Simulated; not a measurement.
# Single-point calculation of CH6ClNSi

- system: CH6ClNSi
- method: RKS PBE0-D4/def2-TZVPP

The geometry is a transition state. The reaction was set up to form Si1–H3 and Si1–N4 and to break H3–N4 (atoms counted from 1 in the order of the input); sticks are drawn by distance alone. The geometry comes from this level: PBE0-D4/def2-TZVP.

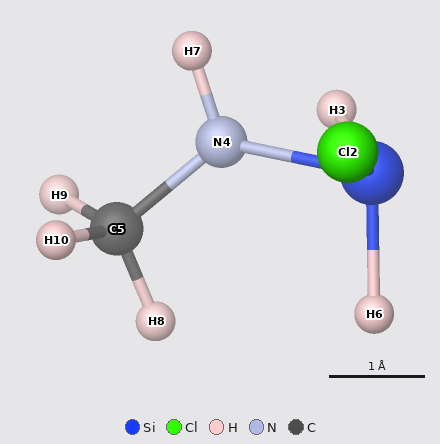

*The structure as given in the input (ball-and-stick view, seen at a tilt; atoms are numbered from 1 in the order of the input).*

Bond lengths as drawn: Cl–Si 2.09 Å, C–H 1.09 to 1.10 Å, C–N 1.46 Å, H–N 1.01 Å, H–Si 1.50 to 1.63 Å and N–Si 1.84 Å.

## The input
```yaml
crystal:
  periodic: [false, false, false]
  atoms:
    - {symbol: Si, position_ang: [-0.641024, 0.061071, -1.564774]}
    - {symbol: Cl, position_ang: [1.031779, 0.100984, -2.823956]}
    - {symbol: H, position_ang: [-1.407335, 0.878102, -0.375499]}
    - {symbol: N, position_ang: [-0.165827, 0.556298, 0.140481]}
    - {symbol: C, position_ang: [0.363214, -0.263179, 1.228221]}
    - {symbol: H, position_ang: [-0.831883, -1.398235, -1.299622]}
    - {symbol: H, position_ang: [0.158094, 1.516450, 0.184555]}
    - {symbol: H, position_ang: [-0.136872, -1.230324, 1.216407]}
    - {symbol: H, position_ang: [0.191902, 0.206716, 2.198439]}
    - {symbol: H, position_ang: [1.437852, -0.427783, 1.095748]}
basis:
  gaussian: {orbitals: def2-TZVPP}
hamiltonian: {xc: pbe0, dispersion: d4}
output: {orbitals: {seedname: orbitals}}
```

Hardware: 4 threads of Arm Neoverse V1, 23 GiB of memory available, shared host.

Run as:
```bash
dft run in.yaml --threads 4 --pin off --events-out ev --progress --plain --max-ram 9574MiB
```

## Log
```
Functional definition: PBE0
  name "PBE0"
  cite "Adamo & Barone, J. Chem. Phys. 110, 6158 (1999) doi:10.1063/1.478522"
  cite "Perdew, Burke & Ernzerhof, Phys. Rev. Lett. 77, 3865 (1996) doi:10.1103/PhysRevLett.77.3865"
  parent pbe
  parameter a = 0.25
  parameter kappa = 0.804
  parameter beta = 0.06672455060314922
  exchange = (1 - a)*pbe_x(kappa = kappa, mu = beta*pi^2/3) + a*exact_x
  correlation = pbe_c(beta = beta)
1305 factors; their error is unknown
mean field evaluation 1: about -23007.6361 eV, gradient 5.9e1 eV
mean field evaluation 2: about -22987.2769 eV, gradient 1.1e2 eV
mean field evaluation 4: about -23015.1901 eV, gradient 6.9e0 eV
mean field evaluation 8: about -23015.2885 eV, gradient 1.3e-1 eV
mean field evaluation 16: about -23015.3334 eV, gradient 2.1e-4 eV
mean field -23015.33343721 eV, -845.7979034641 hartree, gradient 4.7e-5 eV, S^2 0.000000; 0 other end points of the search recorded, 0 dependent functions left out
reference -23015.33346828 eV, -845.7979046061 hartree; 25, 25 occupied and 205, 205 virtual orbitals, 1305 factors
Total energy: -23015.50734808 eV, -845.8042945706 hartree
```

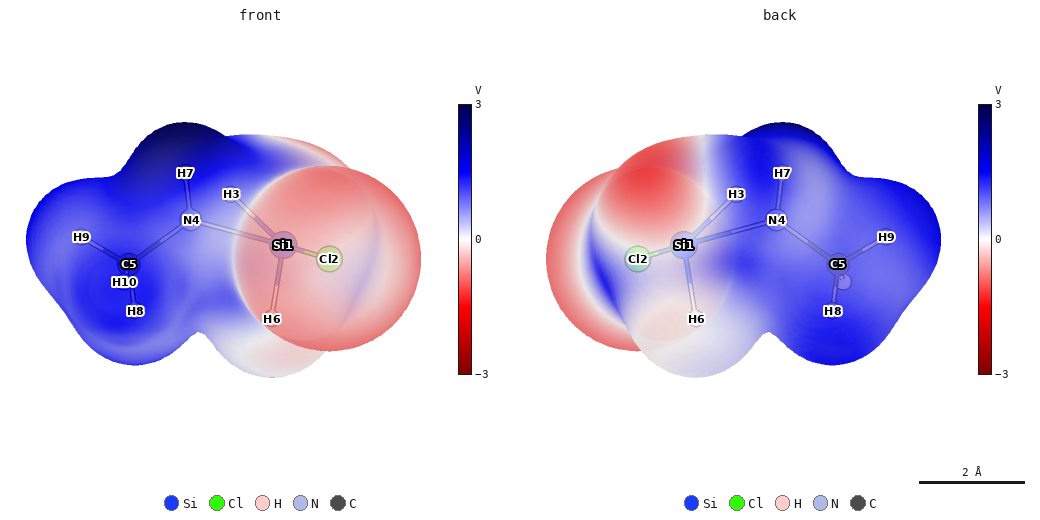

*The electrostatic potential painted on the density surface at 0.004 e/bohr³, seen face on and from behind; red is negative and blue positive.*

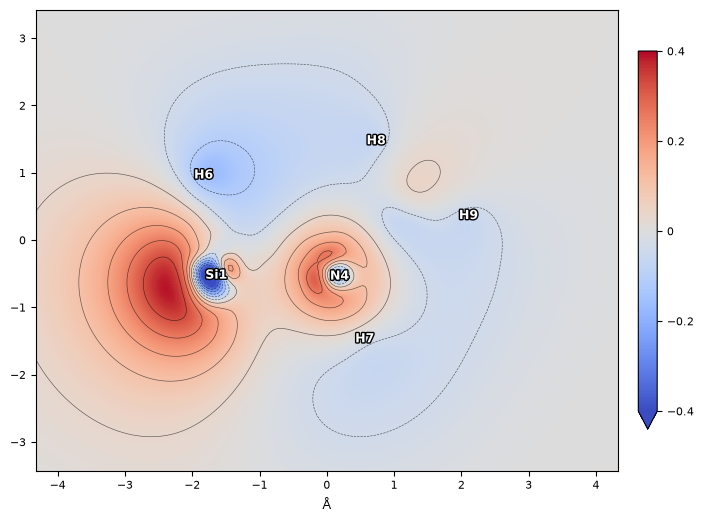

*One frontier orbital on the plane of atoms N4, Si1 and H6 (values in Å⁻³ᐟ²; the overall sign is arbitrary).*

The LUMO, at −0.94 eV. By Hirshfeld shares it lies mainly on Si1 (40 %), H3 (20 %), N4 (15 %) and Cl2 (10 %).

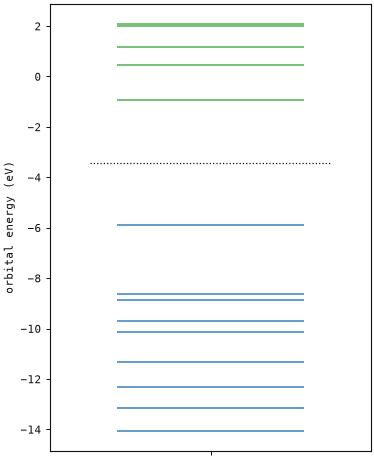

*Orbital energies near the frontier; the dotted line parts filled from empty levels, and levels within 0.02 eV of each other stand side by side.*

Highest filled −5.90 eV, lowest empty −0.94 eV, 4.96 eV apart.

## Results in brief

```tsv
quantity	value
outcome	converged
total energy	−23015.5073 eV
mean-field energy	−23015.3335 eV
dispersion energy	−0.1739 eV
SCF solution under orbital rotations	stable
HOMO	−5.90 eV
LUMO	−0.94 eV
wall time	2.8 s (CPU time 9.8 s)
peak memory	0.53 GiB
```
